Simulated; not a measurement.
## Run report: Cu3Pd, field-gradient calculation

- system: Cu3Pd (R-3m, 4 atoms in the cell)
- method: DFT, PBEsol, all-electron PAW with datasets made for the crystal, scalar-relativistic, no spin polarisation

The structure derives from an entry of the Crystallography Open Database. It belongs to a series of runs on one base structure; here: equal xy, yz and zx shear strains of +1 %, crystal datasets.

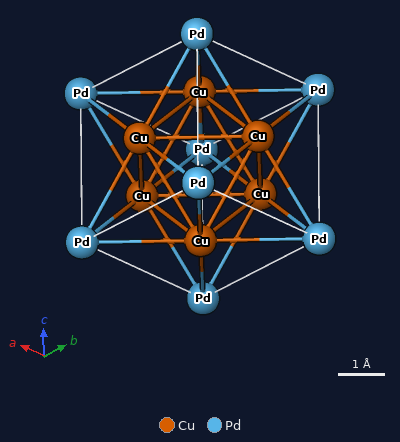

The structure as given in the input (ball-and-stick view of the cell of the calculation, seen at an oblique angle). An atom can appear more than once, as a periodic image. Near neighbours in the periodic cell (some may lie outside the picture): Cu has 8 Cu at 2.62 to 2.65 Å and 4 Pd at 2.62 to 2.65 Å; Pd has 12 Cu at 2.62 to 2.65 Å.

Results in brief:

```csv
quantity,value
outcome,converged
space group (tolerance 0.01 Å),R-3m (166)
electrons in bands (core shells apart),43
free energy,−272234.4914 eV
Fermi energy,17.116 eV
pressure,−8.34 GPa
field gradient V_zz (10²¹ V/m²),"Cu 2.43, Cu 2.43, Cu 2.43, Pd −0.0145"
largest force (length of the vector),under 0.001 eV/Å
hardware,"1 thread of Intel Xeon (Granite Rapids), 32 GiB of memory available, shared host"
wall time,22 s
peak memory,0.95 GiB
```

Remarks:

Warnings of the run: the field gradients leave out spin–orbit coupling. The cell is under a tension of 8.3 GPa at this level, so it is not at its equilibrium volume.

Input file:
```yaml
crystal:
  lattice:
    - [3.722, 0.01861, 0.01861]
    - [0.01861, 3.722, 0.01861]
    - [0.01861, 0.01861, 3.722]
  atoms:
    - { symbol: Cu, position: [0.0, 0.5, 0.5] }
    - { symbol: Cu, position: [0.5, 0.0, 0.5] }
    - { symbol: Cu, position: [0.5, 0.5, 0.0] }
    - { symbol: Pd, position: [0.0, 0.0, 0.0] }
kpoints:
  mp_grid: { grid: [9, 9, 9] }
scf:
  occupations: { method: fermi_dirac, width: 0.05 }
hamiltonian:
  xc: pbesol
  pseudopotentials: { kind: all_electron, datasets: crystal }
output:
  forces: true
  stress: true
  eigenvalues: true
  efg: { contact_densities: true }
```

Run as:
```bash
dft run input.yaml --threads 1 --pin off --max-ram 4096MiB --backend cpu --events-out ev --progress --plain --runs-dir out
```

Output:
```
hamiltonian.pseudopotentials.datasets: crystal makes datasets for this crystal and solves the spheres of its atoms anew in each pass: cutoff 300.0 eV, the density's 1200.0 eV; recipe 6183a6a51d89.33, for an error of 0.50 meV an atom under PBE, 2.0 meV for the cell; an energy difference from a run of another recipe may be off by several times the error for the cell, under r2SCAN by more, where some 0.1 meV an atom stays at smaller errors; Cu in spheres of 1.286 Å, 11 of its electrons in bands, 8 on its site; Pd in spheres of 1.328 Å, 10 of its electrons in bands, 8 on its site; only band paths and densities of states list, in semicore columns, the levels of the semicore shells that are solved separately: 3s of Cu, 3p of Cu, 4s of Pd, 4p of Pd
Pd: output.efg is read without spin–orbit coupling, which moves field gradients at and beside such atoms by some per cent and up to a factor of two; PAW files take it under magnetization.noncollinear and magnetization.spin_orbit
Engine: dft, x86_64-unknown-linux-gnu
Pseudopotentials: kind: all_electron
Pseudopotential: Cu, paw, valence charge 19, recommended cutoff 300 eV (normal), crystal/all_electron/pbesol/scalar/gaussian/Cu, Koelling and Harmon's equation, gaussian nucleus
Pseudopotential: Pd, paw, valence charge 18, recommended cutoff 300 eV (normal), crystal/all_electron/pbesol/scalar/gaussian/Pd, Koelling and Harmon's equation, gaussian nucleus
Functional definition: PBEsol
  exchange = pbesol_x
  correlation = pbesol_c
Crystal: 4 atoms, lattice volume = 51.558 Å³
Basis set: ecut = 300 eV, 619 PW (Γ), exchange–correlation on 48×48×48 points (8 copies of the dense FFT grid, shifted against one another)
Bands: 26, of which v1, the nominal top of the filled ones, is band 22 counted from 1 (21 counted from 0)
Symmetry: 12 space group operations
Space group: R-3m (ITA 166), of the structure as read, at distance tolerance 3.7e-5 Å
k-points: 85 of 729
Non-local potential: Cu, projectors of the file, l = 0: 1, l = 1: 1, l = 2: 2
Non-local potential: Pd, projectors of the file, l = 0: 1, l = 1: 1, l = 2: 2
PAW form: soft (Blöchl's): semilocal exchange-correlation on the pseudo side does not see the compensation charge
PAW one-centre angular grid: Cu, 590 points (default); XC on its mesh's 1903 points in the sphere
PAW one-centre angular grid: Pd, 590 points (default); XC on its mesh's 1865 points in the sphere
Initial density: superposition of atomic densities (neutral atoms: chi_scale 0, normalization atom)
Initial wavefunctions: pseudopotential atomic-orbital guess
Functional: x = pbesol(κ = 0.804, μ = 0.12345679012345678), c = pbesol(β = 0.046)
iter 1 solved again at ethr=3.59e-2 eV; its pass at ethr=1.00e-1 eV (dr2=1.55e1 eV) is discarded
SCF iter   1: F=—  HF=-272237.843868 eV  |F-HF|=—  |Δ(HF+E_count)|=         —  Δρ=1.84e-1  dr2=1.56e1  ethr=3.59e-2  ⟨swp⟩=2.0  Hψ=11250  notcnv=0
preconditioner: auto → Kerker (q_TF=auto, 2.647 Å⁻¹)  [metal: Δε(μ)=0.016 eV  Ē_g=6.373 eV  σ=0.050 eV  W_gap=0.08  n_scr=18 (ndim 8)  ℏωp=33.9 eV  f_vac=0.000  D(μ)=3.35/eV (n_scr^D=32)]
SCF iter   2: F=—  HF=-272238.583568 eV  |F-HF|=—  |Δ(HF+E_count)|=   7.40e-1  Δρ=1.15e-1  dr2=8.19e0  ethr=3.59e-2  ⟨swp⟩=3.1  Hψ=6295  notcnv=0  defer=2
SCF iter   3: F=—  HF=-272234.848083 eV  |F-HF|=—  |Δ(HF+E_count)|=    3.74e0  Δρ=5.02e-2  dr2=1.26e0  ethr=1.90e-2  ⟨swp⟩=3.0  Hψ=5676  notcnv=0
SCF iter   4: F=—  HF=-272234.493300 eV  |F-HF|=—  |Δ(HF+E_count)|=   3.55e-1  Δρ=2.07e-2  dr2=2.50e-1  ethr=2.92e-3  ⟨swp⟩=2.1  Hψ=4427  notcnv=0  defer=3
SCF iter   5: F=—  HF=-272234.469634 eV  |F-HF|=—  |Δ(HF+E_count)|=   2.37e-2  Δρ=9.70e-3  dr2=2.92e-2  ethr=5.81e-4  ⟨swp⟩=3.2  Hψ=5487  notcnv=0  defer=5
SCF iter   6: F=—  HF=-272234.489181 eV  |F-HF|=—  |Δ(HF+E_count)|=   1.95e-2  Δρ=5.44e-3  dr2=1.22e-2  ethr=6.78e-5  ⟨swp⟩=3.0  Hψ=4636  notcnv=0  defer=4
SCF iter   7: F=—  HF=-272234.489075 eV  |F-HF|=—  |Δ(HF+E_count)|=   1.06e-4  Δρ=2.25e-3  dr2=2.75e-3  ethr=2.85e-5  ⟨swp⟩=3.0  Hψ=4248  notcnv=0  defer=3
iter 8 solved again at ethr=3.40e-7 eV; its pass at ethr=6.40e-6 eV (dr2=1.46e-4 eV) is discarded
SCF iter   8: F=—  HF=-272234.491367 eV  |F-HF|=—  |Δ(HF+E_count)|=   2.29e-3  Δρ=4.67e-4  dr2=1.45e-4  ethr=3.40e-7  ⟨swp⟩=2.4  Hψ=9003  notcnv=0  defer=2
SCF iter   9: F=—  HF=-272234.491370 eV  |F-HF|=—  |Δ(HF+E_count)|=   2.96e-6  Δρ=2.81e-4  dr2=4.63e-5  ethr=3.38e-7  ⟨swp⟩=2.3  Hψ=4087  notcnv=0  defer=1
SCF iter  10: F=—  HF=-272234.491357 eV  |F-HF|=—  |Δ(HF+E_count)|=   1.33e-5  Δρ=7.50e-5  dr2=3.78e-6  ethr=1.08e-7  ⟨swp⟩=2.7  Hψ=4142  notcnv=0  defer=1
SCF iter  11: F=—  HF=-272234.491357 eV  |F-HF|=—  |Δ(HF+E_count)|=   4.93e-7  Δρ=1.36e-5  dr2=1.18e-7  ethr=8.79e-9  ⟨swp⟩=3.0  Hψ=4475  notcnv=0
SCF iter  12: F=-272234.491357 eV  HF=-272234.491357 eV  |F-HF|=2.97e-8  |Δ(HF+E_count)|=  6.40e-10  Δρ=6.36e-6  dr2=2.23e-8  ethr=2.75e-10  ⟨swp⟩=3.0  Hψ=5674  notcnv=0
SCF 1 converged in 12 iterations: F = -272234.491360 eV  dr2 = 2.23e-8
  Residual-converged pass: ⟨swp⟩=2.8  Hψ=4065  notcnv=0  max |occ|·‖R‖ = 6.6e-6 eV (tolerance 6.7e-6 eV)  dr2=2.24e-8  dr2_onsite=1.95e-8  max |Δocc| = 2.1e-10
  greatest PAW one-centre occupation: 0.943 electrons in one spin orbital (limit 2), on the Cu atom at site 2 (counted from 0), in its partial waves of l = 2
```

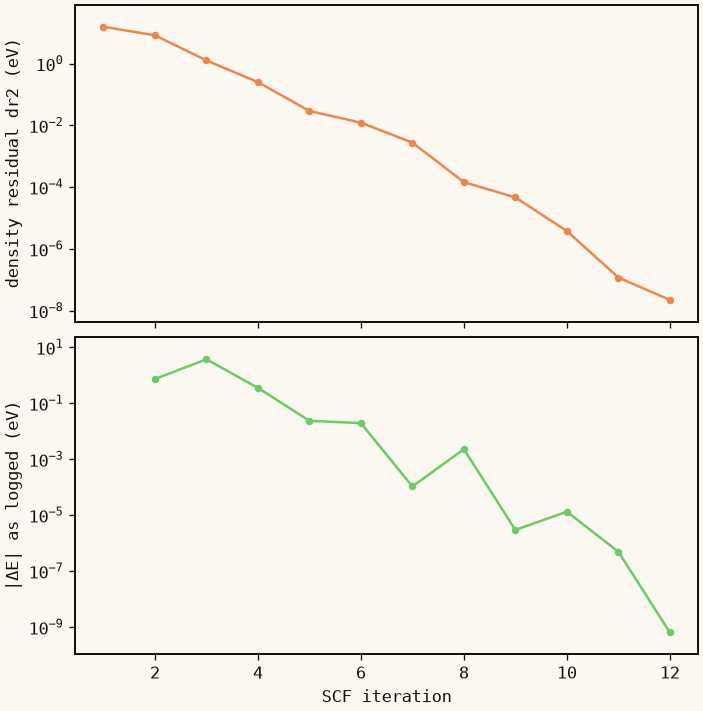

Convergence of the self-consistent field: density residual dr2 and size of the energy change against the SCF iteration. The residual falls at every step.

```
SCF converged after 12 iterations
Free energy (F): -272234.491360 eV
Harris-Foulkes:  -272234.491361 eV  (|F-HF|=2.97e-8)
Internal energy: -272234.478660 eV  (E = F + TS)
E sigma→0 (E₀):  -272234.485010 eV
Entropy (-TS):   -0.012701 eV (-3.175 meV/atom)
Past the cutoff: the bands carry plane waves up to 1.75 times it, of which those up to 1.5 times it add -0.000434 eV an atom, each by itself; the spheres take 0.000251 eV an atom off the energy for waves past 1.75 times it
By the cutoff:   a pressure is off by up to 0.008 GPa (1.2 times the spheres' own share and the shells' term, over an atom's volume, and 0.004 GPa: a bound that held against runs at twice the plane waves)
Past the cutoffs: a stress includes 0.0017 GPa for waves and charges beyond them, in addition to the slope of what the spheres take
In the spheres:  the bands' charges fall short by 2.8e-7 e at most (sound up to 1e-3), those of shells solved beside the bands by 4.6e-7 e (sound up to 5e-4)
Fermi energy:    17.115591 eV
--- Per-component energies (eV) ---
  E_band       = 623.493772
  E_kinetic    = 416.036591
  E_local      = -7558.905407  (includes V_loc(G=0)·N_el)
  E_nonlocal   = 223.558269
  E_hartree    = 4070.146791
  E_xc         = -173.419768
  E_vxc        = -203.583630  (∫ρ·V_xc dr)
  E_paw        = -280646.638656  (= ΣΔE_a)
  E_vpaw       = -24303.790352  (= ΣTr[D̂ρ^β])
  E_ewald      = -12475.136585
  E_smearing   = -0.012701  (= −TS)
  E_closure    = 23909.880106  (closes the sum)
  Σ components = -272234.491360   (vs F -272234.491360, Δ=0.00e0)
  The terms above E_closure are by the made datasets' own strengths, without shells solved beside the bands.
--- Forces (eV/Å), atoms counted from 1 ---
  atom   1  Cu    -0.00000000     0.00000000     0.00000000
  atom   2  Cu    -0.00000000     0.00000000     0.00000000
  atom   3  Cu    -0.00000000     0.00000000     0.00000000
  atom   4  Pd    -0.00000000    -0.00000000     0.00000000
  max |Σ_I F_I| component: 6.94e-29 eV/Å
--- Stress (GPa, compression-positive) ---
       -8.341865      -0.691519      -0.691519
       -0.691519      -8.341865      -0.691519
       -0.691519      -0.691519      -8.341865
  P = ⅓ Tr σ = -8.3419 GPa (-83.419 kbar)
  It holds what live shells' own plane waves past their cutoff add
--- PAW observables at the nuclei: V_zz in 10²¹ V/m², potentials from the cell's mean, atoms counted from 1 ---
  atom   1  Cu V_zz =    +2.426658   η = 0.0578   by run symmetry: allowed
            electrostatic potential = -3761.041544 V   contact ρ = 147324.048081 e/Å³
  atom   2  Cu V_zz =    +2.426658   η = 0.0578   by run symmetry: allowed
            electrostatic potential = -3761.041544 V   contact ρ = 147324.048080 e/Å³
  atom   3  Cu V_zz =    +2.426658   η = 0.0578   by run symmetry: allowed
            electrostatic potential = -3761.041544 V   contact ρ = 147324.048080 e/Å³
  atom   4  Pd V_zz =    -0.014518   η = 0.0000   by run symmetry: allowed
            electrostatic potential = -7249.393734 V   contact ρ = 864351.735521 e/Å³
--- Band table (eV; the first three rows and the last of 85) ---
  k-point 0: bands = ["8.6256", "12.1475", "12.1475", "12.8641", "12.8641", "12.8720", "12.9800", "14.4785", "14.5596", "14.5596", "15.3979", "15.3979", "15.8581", "15.9759", "15.9759", "15.9767", "16.3061", "16.3061", "16.7083", "16.7083", "16.7162", "19.1293", "19.1610", "19.1610", "25.1656"]
  k-point 1: bands = ["8.7727", "12.2040", "12.2172", "12.9077", "12.9129", "12.9200", "13.0221", "14.4672", "14.5608", "14.5966", "15.3572", "15.4120", "15.8111", "15.8201", "15.8307", "15.9761", "16.2293", "16.2617", "16.4671", "16.4677", "16.7080", "18.4145", "19.5919", "19.6113", "25.1404"]
  k-point 2: bands = ["9.2055", "12.3071", "12.4080", "13.0284", "13.0588", "13.0678", "13.1497", "14.3468", "14.6585", "14.7065", "15.2432", "15.3612", "15.3628", "15.4493", "15.7013", "15.9761", "15.9868", "16.0846", "16.0931", "16.1598", "16.7006", "17.0531", "20.6028", "20.6216", "25.0688"]
  k-point 84: bands = ["11.9894", "12.0374", "12.0601", "12.9988", "14.3057", "14.3106", "14.4426", "14.5046", "14.5428", "14.5440", "14.5908", "14.6170", "15.5787", "15.6323", "15.6470", "15.8548", "16.1210", "16.1735", "16.2530", "16.2619", "16.4273", "17.1168", "17.3603", "17.4299", "21.7960"]
```
